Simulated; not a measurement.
## Geometry relaxation of H$_{2}$O$_{2}$

The run: geometry relaxation of H$_{2}$O$_{2}$. Method and program: RKS PBE0-D4/def2-TZVP.

Figures and captions count atoms from 1; the log counts them from 0 in places.

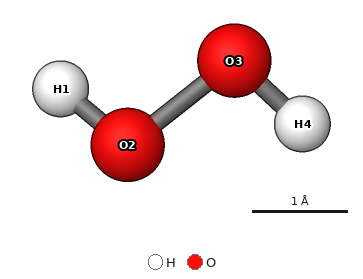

The structure as given in the input (ball-and-stick view, seen on its broad side; atoms are numbered from 1 in the order of the input). Bond lengths as drawn: H–O 0.97 to 0.98 Å and O–O 1.43 Å.

**The input**
```yaml
crystal:
  periodic: [false, false, false]
  atoms:
    - {symbol: H, position_ang: [0.664692, 1.329221, -0.600459]}
    - {symbol: O, position_ang: [0.220340, 0.890613, 0.145578]}
    - {symbol: O, position_ang: [1.326610, 0.550294, 0.988834]}
    - {symbol: H, position_ang: [0.910222, -0.184517, 1.486410]}
basis:
  gaussian: {orbitals: def2-TZVP}
hamiltonian: {xc: pbe0, dispersion: d4}
relax: {f_tol: 0.005, max_steps: 200}
```

Launch command:
```bash
dft run in.yaml --threads 8 --pin off --events-out ev --progress --plain --max-ram 19148MiB
```

**What the program printed**
```
Functional definition: PBE0
  name "PBE0"
  cite "Adamo & Barone, J. Chem. Phys. 110, 6158 (1999) doi:10.1063/1.478522"
  cite "Perdew, Burke & Ernzerhof, Phys. Rev. Lett. 77, 3865 (1996) doi:10.1103/PhysRevLett.77.3865"
  parent pbe
  parameter a = 0.25
  parameter kappa = 0.804
  parameter beta = 0.06672455060314922
  exchange = (1 - a)*pbe_x(kappa = kappa, mu = beta*pi^2/3) + a*exact_x
  correlation = pbe_c(beta = beta)
390 factors; their error is unknown
mean field evaluation 1: about -4119.0538 eV, gradient 3.7e1 eV
mean field evaluation 2: about -4118.3046 eV, gradient 4.3e1 eV
mean field evaluation 4: about -4121.2397 eV, gradient 3.4e-1 eV
mean field evaluation 8: about -4121.2455 eV, gradient 2.6e-2 eV
mean field -4121.24552255 eV, -151.4529794732 hartree, gradient 2.3e-5 eV, S^2 0.000000; 0 other end points of the search recorded, 0 dependent functions left out
the calculation of the forces begins
reference -4121.24553757 eV, -151.4529800250 hartree; 9, 9 occupied and 65, 65 virtual orbitals, 390 factors
relax step   1: F+E_penalty+E_count = -4121.26020157 eV  Δ(F+E_penalty+E_count) = +0.000e0 eV  max|allowed force component| = 5.645e-1 eV/Å  Δτ_max = 0.0000 Å  (24 SCF iters, accepted)
these checks for a lower state are left out or cut short: starts, cluster_reference, orbital_swaps, neighbouring_geometries, increment
390 factors; their error is unknown
mean field evaluation 16: about -4121.2583 eV, gradient 1.9e-2 eV
mean field -4121.26350129 eV, -151.4536401795 hartree, gradient 1.5e-5 eV, S^2 0.000000; 0 other end points of the search recorded, 0 dependent functions left out
the calculation of the forces begins
reference -4121.26351627 eV, -151.4536407300 hartree; 9, 9 occupied and 65, 65 virtual orbitals, 390 factors
relax step   2: F+E_penalty+E_count = -4121.27817034 eV  Δ(F+E_penalty+E_count) = -1.797e-2 eV  max|allowed force component| = 1.716e-1 eV/Å  Δτ_max = 0.0313 Å  (29 SCF iters, accepted)
these checks for a lower state are left out or cut short: starts, cluster_reference, orbital_swaps, neighbouring_geometries, increment
390 factors; their error is unknown
mean field -4121.27774674 eV, -151.4541636905 hartree, gradient 1.6e-5 eV, S^2 0.000000; 0 other end points of the search recorded, 0 dependent functions left out
the calculation of the forces begins
reference -4121.27776192 eV, -151.4541642481 hartree; 9, 9 occupied and 65, 65 virtual orbitals, 390 factors
relax step   3: F+E_penalty+E_count = -4121.29242933 eV  Δ(F+E_penalty+E_count) = -1.426e-2 eV  max|allowed force component| = 2.880e-1 eV/Å  Δτ_max = 0.0604 Å  (27 SCF iters, accepted)
these checks for a lower state are left out or cut short: starts, cluster_reference, orbital_swaps, neighbouring_geometries, increment
390 factors; their error is unknown
mean field evaluation 32: about -4121.2479 eV, gradient 3.6e-1 eV
mean field -4121.24798460 eV, -151.4530699519 hartree, gradient 1.7e-5 eV, S^2 0.000000; 0 other end points of the search recorded, 0 dependent functions left out
the calculation of the forces begins
reference -4121.24800066 eV, -151.4530705421 hartree; 9, 9 occupied and 65, 65 virtual orbitals, 390 factors
relax step   4: F+E_penalty+E_count = -4121.26275648 eV  Δ(F+E_penalty+E_count) = +2.967e-2 eV  max|allowed force component| = 1.264e0 eV/Å  Δτ_max = 0.1251 Å  (33 SCF iters, rejected (line search))
these checks for a lower state are left out or cut short: starts, cluster_reference, orbital_swaps, neighbouring_geometries, increment
390 factors; their error is unknown
mean field -4121.29153802 eV, -151.4546705106 hartree, gradient 1.7e-5 eV, S^2 0.000000; 0 other end points of the search recorded, 0 dependent functions left out
the calculation of the forces begins
reference -4121.29155342 eV, -151.4546710764 hartree; 9, 9 occupied and 65, 65 virtual orbitals, 390 factors
relax step   5: F+E_penalty+E_count = -4121.30623666 eV  Δ(F+E_penalty+E_count) = -1.381e-2 eV  max|allowed force component| = 1.980e-1 eV/Å  Δτ_max = 0.0625 Å  (27 SCF iters, accepted)
these checks for a lower state are left out or cut short: starts, cluster_reference, orbital_swaps, neighbouring_geometries, increment
390 factors; their error is unknown
mean field -4121.29485130 eV, -151.4547922714 hartree, gradient 1.7e-5 eV, S^2 0.000000; 0 other end points of the search recorded, 0 dependent functions left out
the calculation of the forces begins
reference -4121.29486677 eV, -151.4547928397 hartree; 9, 9 occupied and 65, 65 virtual orbitals, 390 factors
relax step   6: F+E_penalty+E_count = -4121.30956110 eV  Δ(F+E_penalty+E_count) = -3.324e-3 eV  max|allowed force component| = 1.385e-1 eV/Å  Δτ_max = 0.0326 Å  (28 SCF iters, accepted)
these checks for a lower state are left out or cut short: starts, cluster_reference, orbital_swaps, neighbouring_geometries, increment
390 factors; their error is unknown
mean field -4121.29524061 eV, -151.4548065783 hartree, gradient 1.7e-5 eV, S^2 0.000000; 0 other end points of the search recorded, 0 dependent functions left out
the calculation of the forces begins
reference -4121.29525613 eV, -151.4548071486 hartree; 9, 9 occupied and 65, 65 virtual orbitals, 390 factors
relax step   7: F+E_penalty+E_count = -4121.30995791 eV  Δ(F+E_penalty+E_count) = -3.968e-4 eV  max|allowed force component| = 1.020e-1 eV/Å  Δτ_max = 0.0078 Å  (28 SCF iters, accepted)
these checks for a lower state are left out or cut short: starts, cluster_reference, orbital_swaps, neighbouring_geometries, increment
390 factors; their error is unknown
mean field evaluation 64: about -4121.2957 eV, gradient 1.7e-5 eV
mean field -4121.29567458 eV, -151.4548225262 hartree, gradient 1.7e-5 eV, S^2 0.000000; 0 other end points of the search recorded, 0 dependent functions left out
the calculation of the forces begins
reference -4121.29569010 eV, -151.4548230966 hartree; 9, 9 occupied and 65, 65 virtual orbitals, 390 factors
relax step   8: F+E_penalty+E_count = -4121.31039237 eV  Δ(F+E_penalty+E_count) = -4.345e-4 eV  max|allowed force component| = 9.462e-3 eV/Å  Δτ_max = 0.0058 Å  (29 SCF iters, accepted)
these checks for a lower state are left out or cut short: starts, cluster_reference, orbital_swaps, neighbouring_geometries, increment
390 factors; their error is unknown
mean field -4121.29567857 eV, -151.4548226728 hartree, gradient 1.7e-5 eV, S^2 0.000000; 0 other end points of the search recorded, 0 dependent functions left out
the calculation of the forces begins
reference -4121.29569408 eV, -151.4548232430 hartree; 9, 9 occupied and 65, 65 virtual orbitals, 390 factors
relax step   9: F+E_penalty+E_count = -4121.31039622 eV  Δ(F+E_penalty+E_count) = -3.843e-6 eV  max|allowed force component| = 3.463e-3 eV/Å  Δτ_max = 0.0009 Å  (29 SCF iters, accepted)
```

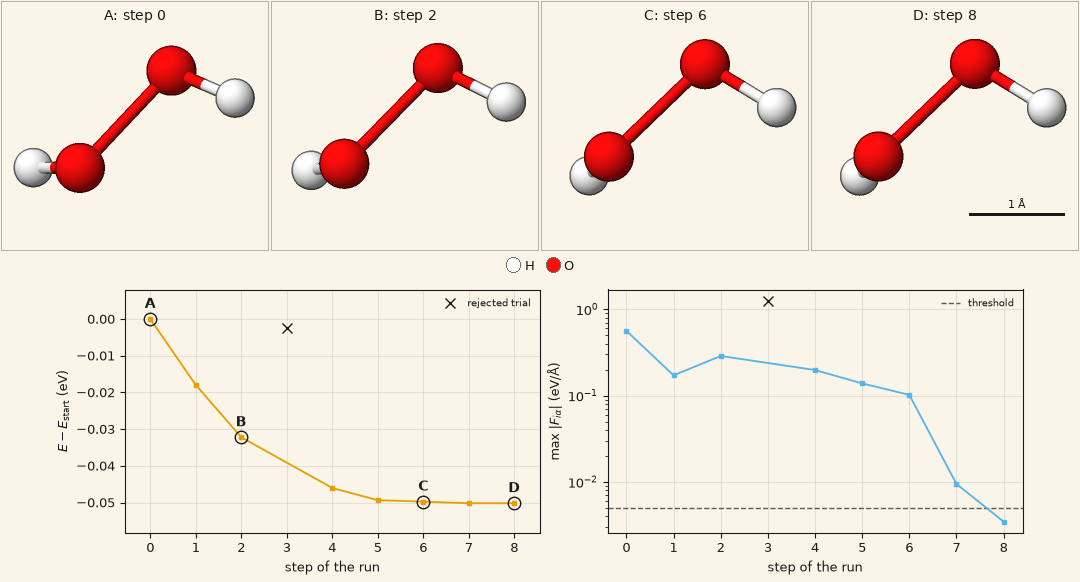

Frames of the relaxation (ball-and-stick view, seen at a tilt) above the curves, on which the letters mark them (the first geometry is step 0 here and step 1 in the log).

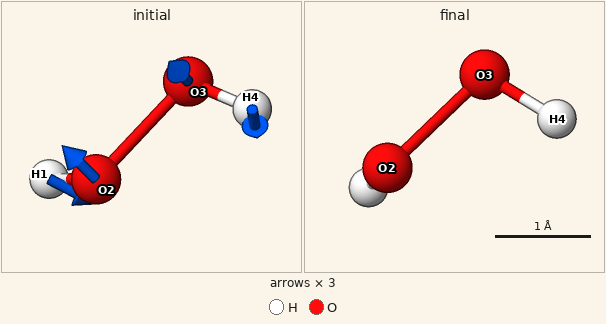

Before (left) and after (right) the relaxation, at one scale (ball-and-stick view, seen at a tilt). The blue arrows give the displacements, magnified 3 times. H1 moves most after the best rigid fit: 0.20 Å. Largest moves by element: H 0.20 Å, O 0.18 Å. Among the contacts that change: O3–H4 0.980 → 0.965 Å, H1–O2 0.973 → 0.965 Å, O2–O3 1.432 → 1.426 Å. Among the angles that change: O2–O3–H4 98.6° → 101.0°. The energy falls by 0.050 eV in 8 geometry steps. Largest force component: 0.56 eV/Å at the start, 0.0035 eV/Å at the end. The line search rejected the trial step at point 3 (counted from 0) and went back. (Atoms are counted from 1 in the order of the input.)

```
390 factors; their error is unknown
mean field -4121.29567857 eV, -151.4548226728 hartree, gradient 1.8e-5 eV, S^2 0.000000; 1 other end points of the search recorded, 0 dependent functions left out
the calculation of the forces begins
reference -4121.29569408 eV, -151.4548232430 hartree; 9, 9 occupied and 65, 65 virtual orbitals, 390 factors
Total energy: -4121.31041173 eV, -151.4553641067 hartree
Atom 0 at     0.692060     1.136743    -0.614104 Å, force    -0.002717     0.000607    -0.001236 eV/Å
Atom 1 at     0.207273     1.050067     0.215604 Å, force     0.003463     0.001974    -0.001866 eV/Å
Atom 2 at     1.250519     0.648234     1.100369 Å, force    -0.003443    -0.002431     0.001469 eV/Å
Atom 3 at     0.972012    -0.249432     1.318494 Å, force     0.002697    -0.000149     0.001633 eV/Å
Dipole moment:     0.077030    -0.302833    -0.228372 e Å
```

**Trajectory as extended XYZ (Å, eV, eV/Å), 9 frames, from step=1 to step=9**
```
4
Properties=species:S:1:pos:R:3:forces:R:3 step=1 energy=-4121.26020
H     0.6647    1.3292   -0.6005   -0.0064  -0.2985   0.4363
O     0.2203    0.8906    0.1456   -0.0956   0.2850  -0.3802
O     1.3266    0.5503    0.9888   -0.3270  -0.5510   0.3582
H     0.9102   -0.1845    1.4864    0.4290   0.5645  -0.4143
4
Properties=species:S:1:pos:R:3:forces:R:3 step=2 energy=-4121.27817
H     0.6766    1.3005   -0.5971   -0.0246  -0.1531   0.1703
O     0.2092    0.9127    0.1562   -0.0064   0.1682  -0.1607
O     1.3146    0.5633    0.9988   -0.1406  -0.1715   0.1306
H     0.9214   -0.1909    1.4624    0.1716   0.1564  -0.1402
4
Properties=species:S:1:pos:R:3:forces:R:3 step=3 energy=-4121.29243
H     0.6917    1.2424   -0.6046   -0.2133  -0.1201   0.1674
O     0.1958    0.9632    0.1803    0.2880   0.1303  -0.1854
O     1.2932    0.5968    1.0286   -0.1721  -0.1254   0.1285
H     0.9412   -0.2168    1.4160    0.0973   0.1151  -0.1106
4
Properties=species:S:1:pos:R:3:forces:R:3 step=4 energy=-4121.26276 accepted=F
H     0.7056    1.1193   -0.6217   -0.8952   0.0156   1.0464
O     0.1887    1.0684    0.2265    1.1227  -0.0350  -1.0774
O     1.2504    0.6659    1.1053   -0.6159  -1.2442   0.2688
H     0.9771   -0.2680    1.3103    0.3883   1.2636  -0.2378
4
Properties=species:S:1:pos:R:3:forces:R:3 step=5 energy=-4121.30624
H     0.6915    1.1814   -0.6151   -0.0435  -0.0497   0.0640
O     0.2004    1.0165    0.2004    0.1980  -0.0226   0.0719
O     1.2703    0.6278    1.0739   -0.1686   0.0327  -0.0763
H     0.9598   -0.2402    1.3611    0.0141   0.0396  -0.0596
4
Properties=species:S:1:pos:R:3:forces:R:3 step=6 energy=-4121.30956
H     0.6920    1.1494   -0.6147   -0.0053  -0.0107   0.0049
O     0.2037    1.0410    0.2104    0.1360  -0.0380   0.1039
O     1.2580    0.6424    1.0943   -0.1385   0.0433  -0.0984
H     0.9682   -0.2472    1.3304    0.0078   0.0054  -0.0104
4
Properties=species:S:1:pos:R:3:forces:R:3 step=7 energy=-4121.30996
H     0.6921    1.1424   -0.6135   -0.0075  -0.0050  -0.0066
O     0.2084    1.0444    0.2154   -0.1000   0.0551  -0.0954
O     1.2513    0.6464    1.0950    0.0969  -0.0443   0.1020
H     0.9700   -0.2476    1.3235    0.0106  -0.0058  -0.0001
4
Properties=species:S:1:pos:R:3:forces:R:3 step=8 energy=-4121.31039
H     0.6918    1.1374   -0.6147   -0.0005  -0.0029   0.0087
O     0.2074    1.0501    0.2153    0.0041  -0.0025  -0.0006
O     1.2504    0.6480    1.1004   -0.0034  -0.0041  -0.0025
H     0.9722   -0.2498    1.3193   -0.0002   0.0095  -0.0057
4
Properties=species:S:1:pos:R:3:forces:R:3 step=9 energy=-4121.31040
H     0.6921    1.1367   -0.6141   -0.0027   0.0006  -0.0012
O     0.2073    1.0501    0.2156    0.0035   0.0020  -0.0019
O     1.2505    0.6482    1.1004   -0.0034  -0.0024   0.0015
H     0.9720   -0.2494    1.3185    0.0027  -0.0001   0.0016
```

**Results in brief**

| quantity | value |
| --- | --- |
| outcome | converged |
| total energy | −4121.3104 eV |
| mean-field energy | −4121.2957 eV |
| dispersion energy | −0.0147 eV |
| SCF solution under orbital rotations | stable |
| largest force (length of the vector) at the end | 0.004 eV/Å |
| dipole moment | 1.86 D |
| hardware | 8 threads of Intel Xeon, 31 GiB of memory available, shared host |
| wall time | 1.1 s (CPU time 5.3 s) |
| peak memory | 0.52 GiB |
